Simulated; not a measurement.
# The substitutional impurity Si_F in MgF2 (P4_2/mnm) at charge +1

Wanted: the geometry of Si_F at charge +1 in MgF2 (P4_2/mnm), and the states that it brings. We take a cell of 72 host atoms with 1 F taken out and 1 Si put in.

Main program and level: unnamed code; plane-wave PAW DFT, PBEsol; relaxation and single points of a defect supercell at fixed charge in a uniform background.

## 1. Starting point

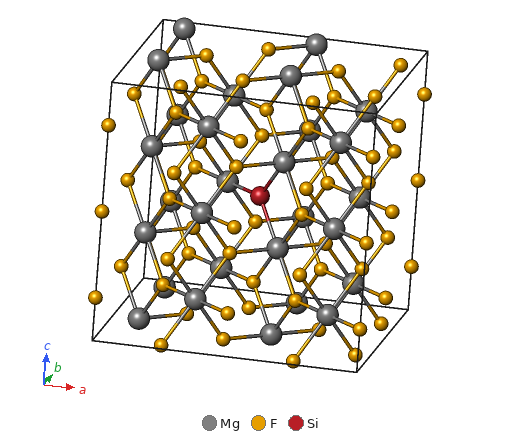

The cell as given, from a free direction (magnesium grey, fluorine orange, silicon red). Bonds to atoms that aren't drawn are left out. Some periodic images of atoms are drawn too.

The cell holds 72 atoms: 24 Mg, 47 F and 1 Si. Its edges and angles: a = 9.279 Å, b = 9.279 Å, c = 9.191 Å, α = 90.0°, β = 90.0°, γ = 90.0°. It derives from MgF2 (space group P4_2/mnm). Nearest the centre at fractional (0.402, 0.598, 0.500): Si28 at 0.00 Å, Mg25 at 1.99 Å, Mg62 at 2.00 Å, Mg68 at 2.00 Å, F48 at 2.58 Å, F29 at 2.82 Å, F15 at 2.82 Å, F35 at 2.82 Å. The cell carries charge +1.

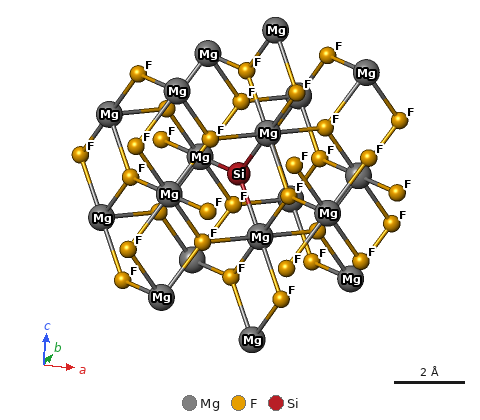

The atoms within 5 Å of the centre.

Known beforehand: the electronic dielectric constant, (2.03, 2.03, 2.06), and the static one, (5.73, 5.73, 4.84), from a response run on this crystal (DFPT, PBEsol) at that run's own cell.

The cell's shortest repeat is 9.2 Å.

Spin is on, and the cell's moment is fixed at 2 μB.

## 2. Relaxation, PBEsol

Random displacements of about 0.05 Å break the site symmetry at the start, so that the relaxation can reach a distorted minimum if there is one. Forces are taken at one point at (¼, ¼, ¼). The cell holds 1 electron fewer than the neutral one, with a uniform background that keeps it neutral on the whole. The moment is locked at 2 μB to get this spin state; other moments, where tried, are runs of their own.

The input, qp1_M2.relax/input.yaml:

```yaml
crystal:
  lattice:
    - [9.27873723, 0.0, 0.0]
    - [0.0, 9.27873723, 0.0]
    - [0.0, 0.0, 9.19092355]
  atoms:
    - { symbol: Mg, position: [0.25, 0.25, 0.16666667] }
    - { symbol: Mg, position: [0.0, 0.0, 0.0] }
    - { symbol: F, position: [0.34826869, 0.34826869, 0.0] }
    - { symbol: F, position: [0.40173131, 0.09826869, 0.16666667] }
    - { symbol: F, position: [0.15173131, 0.15173131, 0.0] }
    - { symbol: F, position: [0.09826869, 0.40173131, 0.16666667] }
    - { symbol: Mg, position: [0.25, 0.25, 0.5] }
    - { symbol: Mg, position: [0.0, 0.0, 0.33333333] }
    - { symbol: F, position: [0.34826869, 0.34826869, 0.33333333] }
    - { symbol: F, position: [0.40173131, 0.09826869, 0.5] }
    - { symbol: F, position: [0.15173131, 0.15173131, 0.33333333] }
    - { symbol: F, position: [0.09826869, 0.40173131, 0.5] }
    - { symbol: Mg, position: [0.25, 0.25, 0.83333333] }
    - { symbol: Mg, position: [0.0, 0.0, 0.66666667] }
    - { symbol: F, position: [0.34826869, 0.34826869, 0.66666667] }
    - { symbol: F, position: [0.40173131, 0.09826869, 0.83333333] }
    - { symbol: F, position: [0.15173131, 0.15173131, 0.66666667] }
    - { symbol: F, position: [0.09826869, 0.40173131, 0.83333333] }
    - { symbol: Mg, position: [0.25, 0.75, 0.16666667] }
    - { symbol: Mg, position: [0.0, 0.5, 0.0] }
    - { symbol: F, position: [0.34826869, 0.84826869, 0.0] }
    - { symbol: F, position: [0.40173131, 0.59826869, 0.16666667] }
    - { symbol: F, position: [0.15173131, 0.65173131, 0.0] }
    - { symbol: F, position: [0.09826869, 0.90173131, 0.16666667] }
    - { symbol: Mg, position: [0.25, 0.75, 0.5] }
    - { symbol: Mg, position: [0.0, 0.5, 0.33333333] }
    - { symbol: F, position: [0.34826869, 0.84826869, 0.33333333] }
    - { symbol: Si, position: [0.40173131, 0.59826869, 0.5] }
    - { symbol: F, position: [0.15173131, 0.65173131, 0.33333333] }
    - { symbol: F, position: [0.09826869, 0.90173131, 0.5] }
    - { symbol: Mg, position: [0.25, 0.75, 0.83333333] }
    - { symbol: Mg, position: [0.0, 0.5, 0.66666667] }
    - { symbol: F, position: [0.34826869, 0.84826869, 0.66666667] }
    - { symbol: F, position: [0.40173131, 0.59826869, 0.83333333] }
    - { symbol: F, position: [0.15173131, 0.65173131, 0.66666667] }
    - { symbol: F, position: [0.09826869, 0.90173131, 0.83333333] }
    - { symbol: Mg, position: [0.75, 0.25, 0.16666667] }
    - { symbol: Mg, position: [0.5, 0.0, 0.0] }
    - { symbol: F, position: [0.84826869, 0.34826869, 0.0] }
    - { symbol: F, position: [0.90173131, 0.09826869, 0.16666667] }
    - { symbol: F, position: [0.65173131, 0.15173131, 0.0] }
    - { symbol: F, position: [0.59826869, 0.40173131, 0.16666667] }
    - { symbol: Mg, position: [0.75, 0.25, 0.5] }
    - { symbol: Mg, position: [0.5, 0.0, 0.33333333] }
    - { symbol: F, position: [0.84826869, 0.34826869, 0.33333333] }
    - { symbol: F, position: [0.90173131, 0.09826869, 0.5] }
    - { symbol: F, position: [0.65173131, 0.15173131, 0.33333333] }
    - { symbol: F, position: [0.59826869, 0.40173131, 0.5] }
    - { symbol: Mg, position: [0.75, 0.25, 0.83333333] }
    - { symbol: Mg, position: [0.5, 0.0, 0.66666667] }
    - { symbol: F, position: [0.84826869, 0.34826869, 0.66666667] }
    - { symbol: F, position: [0.90173131, 0.09826869, 0.83333333] }
    - { symbol: F, position: [0.65173131, 0.15173131, 0.66666667] }
    - { symbol: F, position: [0.59826869, 0.40173131, 0.83333333] }
    - { symbol: Mg, position: [0.75, 0.75, 0.16666667] }
    - { symbol: Mg, position: [0.5, 0.5, 0.0] }
    - { symbol: F, position: [0.84826869, 0.84826869, 0.0] }
    - { symbol: F, position: [0.90173131, 0.59826869, 0.16666667] }
    - { symbol: F, position: [0.65173131, 0.65173131, 0.0] }
    - { symbol: F, position: [0.59826869, 0.90173131, 0.16666667] }
    - { symbol: Mg, position: [0.75, 0.75, 0.5] }
    - { symbol: Mg, position: [0.5, 0.5, 0.33333333] }
    - { symbol: F, position: [0.84826869, 0.84826869, 0.33333333] }
    - { symbol: F, position: [0.90173131, 0.59826869, 0.5] }
    - { symbol: F, position: [0.65173131, 0.65173131, 0.33333333] }
    - { symbol: F, position: [0.59826869, 0.90173131, 0.5] }
    - { symbol: Mg, position: [0.75, 0.75, 0.83333333] }
    - { symbol: Mg, position: [0.5, 0.5, 0.66666667] }
    - { symbol: F, position: [0.84826869, 0.84826869, 0.66666667] }
    - { symbol: F, position: [0.90173131, 0.59826869, 0.83333333] }
    - { symbol: F, position: [0.65173131, 0.65173131, 0.66666667] }
    - { symbol: F, position: [0.59826869, 0.90173131, 0.83333333] }
  host:
    repeats: [2, 2, 3]
    atoms:
      - { symbol: Mg, position: [0.5, 0.5, 0.5] }
      - { symbol: Mg, position: [0.0, 0.0, 0.0] }
      - { symbol: F, position: [0.69653738, 0.69653738, 0.0] }
      - { symbol: F, position: [0.80346262, 0.19653738, 0.5] }
      - { symbol: F, position: [0.30346262, 0.30346262, 0.0] }
      - { symbol: F, position: [0.19653738, 0.80346262, 0.5] }
total_charge: 1
basis:
  ecutwfc: 420
  xc_grid: 2
hamiltonian:
  xc: pbesol
  pseudopotentials: { kind: paw, paw: { folder: soft_1 }, xc_functional: pbe }
kpoints:
  mp_grid: { grid: [1, 1, 1], shift: [0.25, 0.25, 0.25] }
magnetization:
  spin_polarized: true
  initial_magnetization: 2
  spin_locking: { lock_magnetization: hard }
scf:
  occupations: { method: fixed }
  max_iter: 100
output:
  forces: true
  charged_corrections:
    epsilon: [2.03, 2.03, 2.06]
    static_epsilon: [5.73, 5.73, 4.84]
    defect_position: [0.401731, 0.598269, 0.5]
relax:
  f_tol: 0.02
  max_steps: 80
  random_displacement: { amplitude: 0.05, seed: 7580 }
checkpoint:
  write: "../qp1_M2.relax.run"
  compress: false
  write_wavefunctions: true
  write_every: 100000
```

Launch:

```console
$ dft run input.yaml --threads 4 --pin off --max-ram 15073MiB --backend cpu --events-out ev --progress --plain --runs-dir out
```

Numbers of over 12 decimals in the logs are rounded to 6 here.

Log:

```text
[... repeated set-up lines and file paths are left out, and long positions are rounded to six places ...]
Engine: dft, x86_64-unknown-linux-gnu
Pseudopotentials: kind: paw
Pseudopotential: Mg, paw, valence charge 10, recommended cutoff 420 eV (normal), soft_1/Mg.paw
Pseudopotential: F, paw, valence charge 7, recommended cutoff 420 eV (normal), soft_1/F.paw
Pseudopotential: Si, paw, valence charge 4, recommended cutoff 420 eV (normal), soft_1/Si.paw
Functional definition: PBEsol
  exchange = pbesol_x
  correlation = pbesol_c
Crystal: 72 atoms, lattice volume = 791.292 Å³
Basis set: ecut = 420 eV, 15483 PW (Γ), exchange–correlation on 128×128×128 points (8 copies of the dense FFT grid, shifted against one another)
Bands: 359, of which v1, the nominal top of the filled ones, is band 286 counted from 1 (285 counted from 0)
Symmetry: 1 space group operations
k-points: 1
Non-local potential: Mg, projectors of the file, l = 0: 3, l = 1: 2, l = 2: 1
Non-local potential: F, projectors of the file, l = 0: 2, l = 1: 2, l = 2: 1
Non-local potential: Si, projectors of the file, l = 0: 2, l = 1: 2, l = 2: 1
PAW form: soft (Blöchl's): semilocal exchange-correlation on the pseudo side does not see the compensation charge
PAW frozen core: Mg, regenerated for the run's functional, and the local potential with it (the file was generated under x = pbe(κ = 0.804, μ = 0.219515), c = pbe(β = 0.066725))
PAW frozen core: F, regenerated for the run's functional, and the local potential with it (the file was generated under x = pbe(κ = 0.804, μ = 0.219515), c = pbe(β = 0.066725))
PAW frozen core: Si, regenerated for the run's functional, and the local potential with it (the file was generated under x = pbe(κ = 0.804, μ = 0.219515), c = pbe(β = 0.066725))
PAW one-centre angular grid: Mg, 110 points (default); XC on 64 Gauss nodes
PAW one-centre angular grid: F, 110 points (default); XC on 64 Gauss nodes
PAW one-centre angular grid: Si, 110 points (default); XC on 64 Gauss nodes
Initial density: superposition of atomic densities (chi_scale 0.1, normalization cell, long waves kept (reshape's long-wave potential 0.68 eV rms))
Starting moments: Σ|m| = 2 μB on 72 of 72 sites
Initial wavefunctions: pseudopotential atomic-orbital guess
Functional: x = pbesol(κ = 0.804, μ = 0.123457), c = pbesol(β = 0.046)
SCF iter   1: F=—  HF=-84277.440784 eV  |F-HF|=—  |Δ(HF+E_count)|=         —  Δρ=7.01e-2 (↑6.47e-2 ↓7.01e-2)  dr2=1.64e2  dr2_m=3.23e-1  M=2.000 μB ∫|m|=2.079 μB  β_m=0.30  ethr=3.10e-3  ⟨swp⟩=5.0  Hψ=2142  notcnv=0  defer=140
preconditioner: auto → Resta (q_TF=auto, 2.585 Å⁻¹)  ε∞=3.1  [insulator: Δε(μ)=0.061 eV  Ē_g=17.630 eV  n_scr=250 (ndim 8)  ℏωp=25.7 eV  f_vac=0.002  ε∞_Penn≈3.1]
spin=Collinear: Resta preconditioning applied to the charge; magnetization (m = ρ↑ − ρ↓) channel mixes plain (no charge-response kernel on spin).
SCF iter   2: F=—  HF=-84252.095417 eV  |F-HF|=—  |Δ(HF+E_count)|=    2.53e1  Δρ=3.85e-2 (↑3.59e-2 ↓3.85e-2)  dr2=3.34e1  dr2_m=4.38e-1  M=2.000 μB ∫|m|=2.164 μB  β_m=0.37  ethr=3.10e-3  ⟨swp⟩=3.0  Hψ=1303  notcnv=0  defer=142
SCF iter   3: F=—  HF=-84245.467994 eV  |F-HF|=—  |Δ(HF+E_count)|=    6.63e0  Δρ=2.16e-2 (↑2.05e-2 ↓2.16e-2)  dr2=1.24e1  dr2_m=1.80e-1  M=2.000 μB ∫|m|=2.134 μB  β_m=0.58  ethr=3.10e-3  ⟨swp⟩=2.0  Hψ=1286  notcnv=0  defer=139
SCF iter   4: F=—  HF=-84242.717766 eV  |F-HF|=—  |Δ(HF+E_count)|=    2.75e0  Δρ=6.33e-3 (↑6.33e-3 ↓6.19e-3)  dr2=1.28e0  dr2_m=5.05e-3  M=2.000 μB ∫|m|=2.083 μB  β_m=0.60  ethr=2.16e-3  ⟨swp⟩=3.0  Hψ=1119  notcnv=0  defer=141
SCF iter   5: F=—  HF=-84242.427164 eV  |F-HF|=—  |Δ(HF+E_count)|=   2.91e-1  Δρ=2.06e-3 (↑1.86e-3 ↓2.06e-3)  dr2=1.03e-1  dr2_m=9.92e-4  M=2.000 μB ∫|m|=2.064 μB  β_m=0.69  ethr=2.24e-4  ⟨swp⟩=2.5  Hψ=1063  notcnv=0  defer=142
SCF iter   6: F=—  HF=-84242.445237 eV  |F-HF|=—  |Δ(HF+E_count)|=   1.81e-2  Δρ=7.76e-4 (↑7.76e-4 ↓7.45e-4)  dr2=1.23e-2  dr2_m=1.72e-4  M=2.000 μB ∫|m|=2.058 μB  β_m=0.77  ethr=1.80e-5  ⟨swp⟩=2.0  Hψ=1157  notcnv=0  defer=142
SCF iter   7: F=—  HF=-84242.452414 eV  |F-HF|=—  |Δ(HF+E_count)|=   7.18e-3  Δρ=4.32e-4 (↑4.08e-4 ↓4.32e-4)  dr2=3.41e-3  dr2_m=1.58e-5  M=2.000 μB ∫|m|=2.056 μB  β_m=0.71  ethr=2.15e-6  ⟨swp⟩=2.0  Hψ=965  notcnv=0  defer=142
SCF iter   8: F=—  HF=-84242.454749 eV  |F-HF|=—  |Δ(HF+E_count)|=   2.33e-3  Δρ=6.88e-5 (↑6.86e-5 ↓6.88e-5)  dr2=1.46e-4  dr2_m=1.08e-6  M=2.000 μB ∫|m|=2.056 μB  β_m=0.85  ethr=5.96e-7  ⟨swp⟩=2.0  Hψ=964  notcnv=0  defer=142
SCF iter   9: F=—  HF=-84242.454895 eV  |F-HF|=—  |Δ(HF+E_count)|=   1.47e-4  Δρ=4.82e-5 (↑4.61e-5 ↓4.82e-5)  dr2=5.03e-5  dr2_m=1.46e-7  M=2.000 μB ∫|m|=2.056 μB  β_m=0.78  ethr=2.56e-8  ⟨swp⟩=2.0  Hψ=961  notcnv=0  defer=142
SCF iter  10: F=-84242.454895 eV  HF=-84242.454896 eV  |F-HF|=1.27e-6  |Δ(HF+E_count)|=   1.01e-6  Δρ=1.28e-5 (↑1.23e-5 ↓1.28e-5)  dr2=3.33e-6  dr2_m=4.05e-8  M=2.000 μB ∫|m|=2.056 μB  ethr=1.75e-9  ⟨swp⟩=2.0  Hψ=2259  notcnv=0
SCF 1 converged in 10 iterations: F = -84242.454895 eV  dr2 = 3.33e-6
  greatest PAW one-centre occupation: 1.001 electrons in one spin orbital (limit 2), on the Mg atom at site 24 (counted from 0), in its partial waves of l = 1
[...]
relax step   9: F+E_penalty+E_count = -84250.07250002 eV  Δ(F+E_penalty+E_count) = -4.764e-2 eV  max|allowed force component| = 8.223e-1 eV/Å  Δτ_max = 0.2000 Å  (6 SCF iters, dr2 threshold 1.00e-4 eV, accepted)
relax step  10: F+E_penalty+E_count = -84250.20898707 eV  Δ(F+E_penalty+E_count) = -1.365e-1 eV  max|allowed force component| = 2.642e-1 eV/Å  Δτ_max = 0.1946 Å  (6 SCF iters, dr2 threshold 1.00e-4 eV, accepted)
relax step  11: F+E_penalty+E_count = -84250.23316606 eV  Δ(F+E_penalty+E_count) = -2.418e-2 eV  max|allowed force component| = 9.570e-2 eV/Å  Δτ_max = 0.0446 Å  (6 SCF iters, dr2 threshold 7.21e-6 eV, accepted)
relax step  12: F+E_penalty+E_count = -84250.23494495 eV  Δ(F+E_penalty+E_count) = -1.779e-3 eV  max|allowed force component| = 4.118e-2 eV/Å  Δτ_max = 0.0215 Å  (5 SCF iters, dr2 threshold 9.46e-7 eV, accepted)
[...]
relax step  13: F+E_penalty+E_count = -84250.23515333 eV  Δ(F+E_penalty+E_count) = -2.084e-4 eV  max|allowed force component| = 6.225e-3 eV/Å  Δτ_max = 0.0077 Å  (6 SCF iters, accepted)
NSCF: frozen V_eff on 1 k-points
the band table was solved once a step of the walk had ended and its energy, with any forces and stress, was formed, with the checks that follow a solve (3042 applications of the Hamiltonian). They found nothing against the state; [...]
SCF converged after 6 iterations
Stability checked in part: among states of this total moment the steps that led to this state did not find it unstable. No probe was made; neither looks for a lower state of another moment (fixed_total_moment; see scf.lower_state_search)
Magnetization: 2.0000 μB (287.0000 up, 285.0000 down)
Absolute magnetization: 2.0351 μB (∫|ρ↑−ρ↓|, with the PAW one-centre terms)
Spin contamination: 0.0041 ħ² per cell (⟨S²⟩ above its minimum at these occupations)
Per-site moments (μB) at R_I (Å): [(3.908493574697305e-5, 0.809932), (2.165181395349813e-5, 0.817688), (0.000318211, 0.819111), [... 69 left out ...]
Free energy (F): -84250.235153 eV
Harris-Foulkes:  -84250.235153 eV  (|F-HF|=5.11e-9)
Internal energy: -84250.235153 eV  (E = F + TS)
E sigma→0 (E₀):  -84250.235153 eV
Fermi energy:    6.882169 (↑ 6.882169, ↓ 3.114152) eV
--- Per-component energies (eV) ---
  E_band       = -9761.090755
  E_kinetic    = 11089.078050
  E_local      = -66343.410596  (includes V_loc(G=0)·N_el)
  E_nonlocal   = 8823.051671
  E_hartree    = 23306.851726
  E_xc         = -4282.695470
  E_vxc        = -5507.374017  (∫ρ·V_xc dr)
  E_paw        = -16771.287513  (= ΣΔE_a)
  E_vpaw       = -4436.160147  (= ΣTr[D̂ρ^β])
  E_aug_tail   = 0.028332  (compensation charges beyond the density's cutoff)
  E_ewald      = -40075.290415
  E_core_change = 3.439062  (= ΣΔE_core)
  E_smearing   = -0.000000  (= −TS)
  E_closure    = 0.000000  (closes the sum)
  E_deformation_potential = 13.035997  (in the stress; not in F)
  Σ components = -84250.235153   (vs F -84250.235153, Δ=0.00e0)
--- Forces (eV/Å), atoms counted from 1 ---
  atom   1  Mg     0.00040977     0.00053678    -0.00022304
  atom   2  Mg     0.00004362    -0.00075044    -0.00003985
  [... 12 atoms left out ...]
  atom  15  F     -0.00119919    -0.00079689    -0.00111668
  [... 9 atoms left out ...]
  atom  25  Mg     0.00392103    -0.00422489    -0.00008706
  [... 2 atoms left out ...]
  atom  28  Si    -0.00622457     0.00316670    -0.00000347
  atom  29  F      0.00157415     0.00089807     0.00042010
  [... 3 atoms left out ...]
  atom  33  F      0.00007525     0.00225289    -0.00162784
  [... 1 atom left out ...]
  atom  35  F      0.00137960     0.00081777    -0.00038101
  [... 12 atoms left out ...]
  atom  48  F     -0.00231040     0.00289531     0.00009874
  [... 13 atoms left out ...]
  atom  62  Mg     0.00184145    -0.00014442    -0.00164556
  [... 5 atoms left out ...]
  atom  68  Mg     0.00165923    -0.00022956     0.00162790
  [... 2 atoms left out ...]
  atom  71  F     -0.00048885    -0.00318846    -0.00092961
  [... 1 atom left out ...]
  max |Σ_I F_I| component: 1.52e-5 eV/Å
--- Charged-cell corrections in eV (Makov–Payne, q = +1.000 e, ε = [5.730, 5.730, 4.840]) ---
  F (periodic)     = -84250.235153  (uncorrected; the corrections below are reported, never added to it)
  E_corr1          = +0.406973  (monopole, q²α_M/2ε̄L, of the cell on which ε is isotropic)
  F Makov-Payne    = -84249.828181  (F + E_corr1; no measured alignment; for a localised charge, not one spread in a band: unchecked)
  no potential alignment in this run, which stands beside a crystal: run the host's input off dft write-host-input, and read the two finished runs by dft place-levels (neither reads a slab, a wire or a sheet, whose cell leaves a vacuum)
--- Band table (eV) ---
  k-point 0 ↑: bands = ["-68.4543", "-68.3696", "-68.3690", "-68.2343", [... 351 left out ...] "17.9062", "17.9636", "18.0262", "18.0570"]
  k-point 0 ↓: bands = ["-68.4543", "-68.3696", "-68.3690", "-68.2105", [... 351 left out ...] "17.9283", "17.9937", "18.0789", "18.0861"]
--- Relaxed structure (13 steps of the walk, 13 accepted, 0 SCFs on fresh bases) ---
  F+E_penalty+E_count = -84250.23515333 eV   max|allowed force component| = 6.225e-3 eV/Å
  atoms:
    - { symbol: Mg, position: [0.250182, 0.251480, 0.164517] }
    - { symbol: Mg, position: [0.003304, -0.002273, 0.000101] }
    [... 12 atoms left out ...]
    - { symbol: F, position: [0.350582, 0.350038, 0.666225] }
    [... 9 atoms left out ...]
    - { symbol: Mg, position: [0.199586, 0.761889, 0.500057] }
    [... 2 atoms left out ...]
    - { symbol: Si, position: [0.453355, 0.688262, 0.500210] }
    - { symbol: F, position: [0.149770, 0.648205, 0.330098] }
    [... 3 atoms left out ...]
    - { symbol: F, position: [0.325575, 0.871834, 0.671322] }
    [... 1 atom left out ...]
    - { symbol: F, position: [0.149830, 0.648177, 0.670021] }
    [... 12 atoms left out ...]
    - { symbol: F, position: [0.593388, 0.389482, 0.500096] }
    [... 13 atoms left out ...]
    - { symbol: Mg, position: [0.516343, 0.483304, 0.320383] }
    [... 5 atoms left out ...]
    - { symbol: Mg, position: [0.516477, 0.483271, 0.679854] }
    [... 2 atoms left out ...]
    - { symbol: F, position: [0.678449, 0.635317, 0.668142] }
    [... 1 atom left out ...]
```

Elapsed: 7.1 min, on 4 threads of Intel Xeon Platinum 8259CL at 2.50GHz (Skylake/Cascade Lake), shared host; peak memory 3.2 GiB; 23 min of CPU time.

(Continued in part 2 of 2.)

[Logs are printed without paths, hosts, clocks, repeated set-up lines and the standing remarks that a program may print on its own settings, such as how far it seeks lower states.]

[Hosts, paths, dates, database ids (printed as entryN), source tags and the programs' standing remarks are cut or masked in the printed files.]

[A defect's name tells the site on which it was built; relaxed atoms can leave that site.]

[For some hosts the program warned that the k-mesh of the response run may be too coarse for force constants and the static dielectric constant; such warnings are not shown here.]
